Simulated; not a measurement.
# WO3 (P6/mmm): G0W0 under other settings

Aim: change settings of a G0W0 run on WO3 (P6/mmm) and see what moves.

Program: an electronic-structure code. Level of theory: G0W0 on LDA, plane waves, PAW. Results are calculated unless marked as measured.

## 1. Starting point

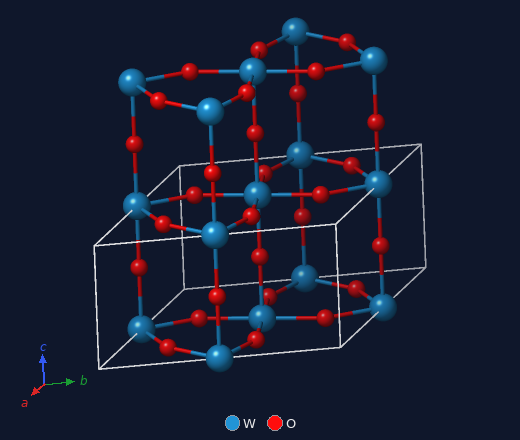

The starting structure, seen slightly off an axis (tungsten blue, oxygen red). 1×1×2 cells are drawn. Some periodic images of atoms are drawn too.

The cell and positions come from the Crystallography Open Database and are kept as given unless a step says otherwise. Spin-orbit coupling is left out unless a step names it. The default PAW set here is soft_2. Its files were made with PBE.

## 2. The base run: 3×3×4 mesh, 162 empty bands, screening to 54 eV

Now the one-shot GW correction: screening in the RPA, then the self-energy of the levels asked for.

File input.yaml:

```yaml
crystal:
  lattice:
    - [7.298, 0.0, 0.0]
    - [-3.649, 6.3202533968, 0.0]
    - [0.0, 0.0, 3.899]
  atoms:
    - { symbol: W, position: [0.5, 0.0, 0.0] }
    - { symbol: W, position: [0.5, 0.5, 0.0] }
    - { symbol: W, position: [0.0, 0.5, 0.0] }
    - { symbol: O, position: [0.5, 0.0, 0.5] }
    - { symbol: O, position: [0.5, 0.5, 0.5] }
    - { symbol: O, position: [0.0, 0.5, 0.5] }
    - { symbol: O, position: [0.212, 0.424, 0.0] }
    - { symbol: O, position: [0.788, 0.212, 0.0] }
    - { symbol: O, position: [0.576, 0.788, 0.0] }
    - { symbol: O, position: [0.788, 0.576, 0.0] }
    - { symbol: O, position: [0.212, 0.788, 0.0] }
    - { symbol: O, position: [0.424, 0.212, 0.0] }
kpoints:
  mp_grid: { grid: [3, 3, 4] }
hamiltonian:
  xc: lda
scf:
  occupations: { method: fixed }
gw:
  n_empty_bands: 162
  ecut_chi: 54
  qp_bands: [v4, c4]
  qp_kpoints: band_edges
  screening: { model: contour_deformation }
```

Run with:

```console
dft run input.yaml --threads 3 --pin off --max-ram 92160MiB --backend cuda --events-out ev --progress --plain --runs-dir out --devices 1 --max-vram 13GiB
```

Numbers of over 12 decimals in the logs are rounded to 6 here.

Log:

```text
GPUs: using 1 of 1 available (devices: 1).
Engine: dft, x86_64-unknown-linux-gnu
Pseudopotentials: kind: paw
Pseudopotential: W, paw, valence charge 14, recommended cutoff 420 eV (normal), W.paw
Pseudopotential: O, paw, valence charge 6, recommended cutoff 420 eV (normal), O.paw
Functional definition: SPW92
  exchange = slater_x
  correlation = pw_c
device memory: the entry about to start is reckoned to put 3.2 GiB on a device that reports 51.7 GiB free (of which the cap on the GPU budget leaves the run 13.0 GiB)
GPU FFT provider: cuFFT
GPU libraries: cuBLAS 13.8.2, cuFFT 12.4.0, cuSOLVER 12.3.4
Crystal: 12 atoms, lattice volume = 179.842 Å³
Basis set: ecut = 420 eV, 3493 PW (Γ)
Bands: 60, of which v1, the nominal top of the filled ones, is band 48 counted from 1 (47 counted from 0)
Symmetry: 24 space group operations
Space group: P6/mmm (ITA 191), of the structure as read, at distance tolerance 5.6e-5 Å
k-points: 9 of 36
Non-local potential: W, projectors of the file, l = 0: 3, l = 1: 2, l = 2: 2, l = 3: 1
Non-local potential: O, projectors of the file, l = 0: 2, l = 1: 2, l = 2: 1
PAW form: soft (Blöchl's): semilocal exchange-correlation on the pseudo side does not see the compensation charge
PAW frozen core: W, regenerated for the run's functional, and the local potential with it (the file was generated under x = pbe(κ = 0.804, μ = 0.219515), c = pbe(β = 0.066725))
PAW frozen core: O, regenerated for the run's functional, and the local potential with it (the file was generated under x = pbe(κ = 0.804, μ = 0.219515), c = pbe(β = 0.066725))
PAW one-centre angular grid: W, 590 points (default); XC on 64 Gauss nodes
PAW one-centre angular grid: O, 110 points (default); XC on 64 Gauss nodes
Initial density: superposition of atomic densities (neutral atoms: chi_scale 0, normalization atom), corrected by the library's trained network
Initial wavefunctions: pseudopotential atomic-orbital guess
GPU buffer pool allocated for 67500 grid points (all kernels)
GPU transforms: local potential and band sums: pruned to the plane-wave sphere, on 50×50×27
Functional: x = slater, c = lda
SCF iter   1: F=—  HF=-35389.625902 eV  |F-HF|=—  |Δ(HF+E_count)|=         —  Δρ=1.92e-2  dr2=6.55e-1  ethr=1.77e-3  ⟨swp⟩=4.6  Hψ=1904  notcnv=0  defer=76
preconditioner: auto → Resta (q_TF=auto, 2.457 Å⁻¹)  ε∞=5.6  [insulator: Δε(μ)=0.172 eV  Ē_g=10.976 eV  n_scr=44 (ndim 8)  ℏωp=23.5 eV  f_vac=0.258  ε∞_Penn≈5.6  vacuum switching on, ρ_ref=8.7e-3 e/Å³]
SCF iter   2: F=—  HF=-35389.510705 eV  |F-HF|=—  |Δ(HF+E_count)|=   1.15e-1  Δρ=8.17e-3  dr2=9.84e-2  ethr=6.82e-4  ⟨swp⟩=2.0  Hψ=898  notcnv=0  defer=77
SCF iter   3: F=—  HF=-35389.490819 eV  |F-HF|=—  |Δ(HF+E_count)|=   1.99e-2  Δρ=2.22e-3  dr2=5.93e-3  ethr=1.02e-4  ⟨swp⟩=2.0  Hψ=786  notcnv=0  defer=84
[...]
E_band       = -1188.363067
  E_kinetic    = 2897.619434
  E_local      = -10065.552061  (includes V_loc(G=0)·N_el)
  E_nonlocal   = 457.154754
  E_hartree    = 3888.633762
  E_xc         = -1434.962258
  E_vxc        = -1539.081272  (∫ρ·V_xc dr)
  E_paw        = -26248.721022  (= ΣΔE_a)
  E_vpaw       = -715.792967  (= ΣTr[D̂ρ^β])
  E_aug_tail   = 0.022456  (compensation charges beyond the density's cutoff)
  E_ewald      = -4885.406227
  E_core_change = 1.721752  (= ΣΔE_core)
  E_smearing   = -0.000000  (= −TS)
  E_closure    = -0.000000  (closes the sum)
  Σ components = -35389.489410   (vs F -35389.489410, Δ=0.00e0)
--- Band table (eV; the first three rows and the last of 9) ---
  k-point 0: bands = [... 44 lower, 3.5494, 3.7067, 3.7507, 3.7507, 5.1227, 5.2414, 5.2414, 6.9968, ... 8 higher]
  k-point 1: bands = [... 44 lower, 3.3205, 3.9752, 4.0420, 4.0420, 7.0113, 7.0127, 7.0127, 7.0812, ... 8 higher]
  k-point 2: bands = [... 44 lower, 3.3301, 4.5570, 4.6341, 4.6341, 7.0254, 7.0254, 8.3539, 8.4029, ... 8 higher]
  k-point 8: bands = [... 44 lower, 3.7917, 4.3265, 4.4161, 4.4161, 7.0764, 8.5815, 8.5815, 8.5980, ... 8 higher]
--- G₀W₀: contour deformation, 8 samples at zero and on the imaginary axis and 1 off it, 36 q-points, 162 empty bands' worth ---
  eigenvalues of the whole cell's RPA ε∞ on this k-mesh (on a slab, of 1 + 4πα/V) = 8.6590, 8.6590, 15.9828; static W/v taken at q = 0 is 0.085283
  gw.qp_kpoints: band_edges: 7 of 9 stored k-points solved, in 1 pass; an edge of the gap read off the rows below is read off those points alone
    valence top: of the k-points left out ik 1 came nearest to being solved in a further pass, in band 47 (counted from 1, as in the quasiparticle table): it holds the edge there only if its correction is more favourable than any solved in that band by at least 0.592 eV; those differ by 0.084 eV
    conduction bottom: of the k-points left out ik 1 came nearest to being solved in a further pass, in band 50 (counted from 1, as in the quasiparticle table): it holds the edge there only if its correction is more favourable than any solved in that band by at least 1.879 eV; those differ by 0.095 eV
    ik  band        ε_KS         Σx   Σc(E_QP)       V_xc       Z   E_QP_lin       E_QP  E_QP is
     0    45      3.5494   -26.2911     4.7464   -21.8486  0.6962     3.8505     3.8533  root
     0    46      3.7067   -25.5067     4.9518   -20.8029  0.6730     3.9522     3.9547  root
     0    47      3.7507   -25.6592     4.9344   -20.9809  0.6765     4.0043     4.0067  root
     0    48      3.7507   -25.6592     4.9344   -20.9809  0.6765     4.0043     4.0067  root
     0    49      5.1227   -15.4874    -3.8311   -20.4688  0.7583     6.3279     6.2730  root
     0    50      5.2414   -15.5870    -3.9168   -20.6714  0.7570     6.4673     6.4090  root
     0    51      5.2414   -15.5870    -3.9168   -20.6714  0.7570     6.4673     6.4090  root
     0    52      6.9968   -17.4359    -3.7948   -22.4590  0.7336     8.3022     8.2252  root
[...]
8    49      7.0764   -16.4449    -3.9969   -21.6459  0.7348     8.3540     8.2806  root
     8    50      8.5815   -16.9779    -4.6803   -22.8567  0.6907     9.8725     9.7801  root
     8    51      8.5815   -16.9779    -4.6803   -22.8567  0.6907     9.8725     9.7801  root
     8    52      8.5980   -16.9806    -4.8536   -23.0672  0.6956     9.9289     9.8309  root
[key lines of the parts left out:]
SCF converged after 8 iterations
Free energy (F): -35389.489410 eV
Fermi energy:    4.634056 eV
```

The job ended after 18 s (1 × NVIDIA H100 80GB HBM3 (shared by 6 runs) with 3 threads of AMD EPYC 7R13 (Zen 3), shared host; peak memory 1.2 GiB; 13 s of CPU time).

Reading the cycles: dr2 is the Hartree energy of the density residual (eV), the measure of convergence; HF is the Harris–Foulkes estimate of the energy, which meets the free energy F at convergence.

Numbers from this step:

```
bands summed                                 : 210
RPA ε∞ on this mesh (eigenvalues)            : 8.659, 8.659, 15.98
plane waves in the screening matrix          : 155
q-points in the mesh                         : 36
G0W0 gap on the mesh                         : 1.328 eV
k of the valence top                         : 0, 0, -0.5
k of the conduction bottom                   : 0, 0, 0
starting gap on the mesh                     : 0.4886 eV
Z at the valence top                         : 0.6840
Z at the conduction bottom                   : 0.7583
least direct G0W0 gap on the computed points : 2.266 eV
```

The gap on the mesh goes from 0.49 eV to 1.33 eV, a correction of +0.84 eV. Between the two edge states, bare exchange in place of the xc potential would open the gap by 9.71 eV, and correlation takes back 8.87 eV.

## 3. Variant: static remainder

This step: G0W0 on LDA, plane waves, norm-conserving pseudopotentials.

Edit input.yaml of step 2 so:

```diff
@@ -22,2 +22,3 @@
   xc: lda
+  pseudopotentials: { kind: nc }
 scf:
@@ -25,4 +26,4 @@
 gw:
-  n_empty_bands: 162
-  ecut_chi: 54
+  n_empty_bands: 189
+  ecut_chi: 100
   qp_bands: [v4, c4]
@@ -30 +31,2 @@
   screening: { model: contour_deformation }
+  static_remainder: true
```

Log:

```text
Warning: gw takes pair_densities: pseudo, which can misplace gaps by tens of per cent, since gw.static_remainder lacks the terms of the atoms
GPUs: using 1 of 1 available (devices: 1).
[...]
GPU FFT provider: cuFFT
GPU libraries: cuBLAS 13.8.2, cuFFT 12.4.0, cuSOLVER 12.3.4
Crystal: 12 atoms, lattice volume = 179.842 Å³
Basis set: ecut = 1142.878222 eV, 15783 PW (Γ)
Bands: 60, of which v1, the nominal top of the filled ones, is band 48 counted from 1 (47 counted from 0)
[... 1 set-up line as in the run before ...]
[...]
k-points: 9 of 36
[...]
GPU buffer pool allocated for 295245 grid points (all kernels)
[...]
SCF iter   1: F=—  HF=-10253.249434 eV  |F-HF|=—  |Δ(HF+E_count)|=         —  Δρ=1.22e-1  dr2=2.60e1  ethr=3.10e-3  ⟨swp⟩=4.4  Hψ=1998  notcnv=0  defer=78
[...]
SCF iter  10: F=-10246.917166 eV  HF=-10246.917166 eV  |F-HF|=5.04e-8  |Δ(HF+E_count)|=   6.10e-6  Δρ=6.45e-6  dr2=5.36e-8  ethr=1.04e-10  ⟨swp⟩=13.2  Hψ=2662  notcnv=0
SCF 1 converged in 10 iterations: F = -10246.917166 eV  dr2 = 5.36e-8
[...]
NSCF: frozen V_eff on 9 k-points
[...]
G₀W₀ screening: q 1/9
[... further progress lines ...]
[...]
SCF converged after 10 iterations
Free energy (F): -10246.917166 eV
[...]
Internal energy: -10246.917166 eV  (E = F + TS)
E sigma→0 (E₀):  -10246.917166 eV
Fermi energy:    4.592700 eV
[...]
--- Band table (eV; the first three rows and the last of 9) ---
  k-point 0: bands = [... 44 lower, 3.4918, 3.6638, 3.7062, 3.7062, 5.0972, 5.2166, 5.2166, 6.9660, ... 8 higher]
  k-point 1: bands = [... 44 lower, 3.2659, 3.9376, 4.0047, 4.0047, 6.9800, 6.9820, 6.9820, 7.0503, ... 8 higher]
  k-point 2: bands = [... 44 lower, 3.2757, 4.5159, 4.5927, 4.5927, 6.9949, 6.9949, 8.3217, 8.3712, ... 8 higher]
  k-point 8: bands = [... 44 lower, 3.7531, 4.2866, 4.3753, 4.3753, 7.0457, 8.5521, 8.5521, 8.5667, ... 8 higher]
[...]
static-remainder magnitude (band-truncation diagnostic): 1.3973 eV
  bands read: the sum over 237 bands ends inside a degenerate multiplet in 1 slot, whose members it reads at an even weight; the widest, k=6: bands 237 to 238 (counted from 1) at 1/2 each
[...]
0    45      3.4918   -25.1636     4.3964   -20.3473  0.6905     3.0647     3.0720  root
     0    46      3.6638   -24.5652     4.6784   -19.5276  0.6661     3.2993     3.3047  root
     0    47      3.7062   -24.6820     4.6551   -19.6627  0.6696     3.3366     3.3421  root
     0    48      3.7062   -24.6820     4.6551   -19.6627  0.6696     3.3366     3.3421  root
     0    49      5.0972   -11.5325    -4.3611   -16.5329  0.7540     5.7480     5.7366  root
     0    50      5.2166   -11.5638    -4.4556   -16.6664  0.7527     5.8756     5.8636  root
     0    51      5.2166   -11.5638    -4.4556   -16.6664  0.7527     5.8756     5.8636  root
     0    52      6.9660   -13.6474    -4.2996   -18.5749  0.7281     7.6067     7.5939  root
[...]
8    49      7.0457   -12.7725    -4.4990   -17.8887  0.7297     7.6756     7.6629  root
     8    50      8.5521   -13.1849    -5.1751   -18.9246  0.6841     9.1315     9.1168  root
     8    51      8.5521   -13.1849    -5.1751   -18.9246  0.6841     9.1315     9.1168  root
     8    52      8.5667   -12.9798    -5.3440   -18.9333  0.6901     9.1936     9.1762  root
```

Wall time 25 s (1 × NVIDIA H100 80GB HBM3 (shared by 6 runs) with 3 threads); peak memory 2 GiB; 27 s of CPU time.

Against the base:

| setting | base | variant |
| --- | --- | --- |
| files | default PAW | norm-conserving |
| empty bands | 162 | 189 |
| screening cutoff (eV) | 54 | 100 |
| static remainder | - | true |

| quantity | variant | base |
| --- | --- | --- |
| starting gap on the mesh | 0.505 | 0.489 |
| G0W0 gap on the mesh | 1.502 | 1.328 |
| least direct G0W0 gap on the computed points | 2.395 | 2.266 |
| Z at the valence top | 0.677 | 0.684 |
| Z at the conduction bottom | 0.754 | 0.758 |

## 4. What came out

```json
{"base": "1.33 eV, 18 s", "static remainder": "1.50 eV, 25 s"}
```

What this shows: Static remainder: the gap moves by +0.17 eV (the plane-wave cutoff goes from 420 to 1142.88 eV); such settings are too crude to quote. The variant differs from the base in files, empty bands, screening cutoff and static remainder together, so the change can't be laid to one of them. This option needs pseudo pair densities, which the log warns can misplace gaps. All runs here use a coarse mesh and modest cutoffs; they test settings and are not final values. The 3×3×4 mesh is coarse for this cell (its supercell is 16 Å along the shortest edge). The RPA ε∞ on it, from the LDA start, is 8.66 and 15.98; such meshes misread the long-range screening, most where the gap is narrow. The many-body steps are scalar-relativistic: spin-orbit coupling is not in them.

[Paths, hosts, dates, memory and timing lines, banners, echoed tables and standing remarks are left out of the program output.]

[Logs are printed without paths, hosts, clocks, repeated set-up lines and the standing remarks that a program may print on its own settings, such as how far it seeks lower states.]

[Runs of the session that timed out or met a known fault of the program may be left out.]

[Cells called generated may have been cut or substituted from an entry of the Crystallography Open Database or the Materials Project.]

[Hosts, paths, dates, database ids (printed as entryN), source tags and the programs' standing remarks are cut or masked in the printed files.]
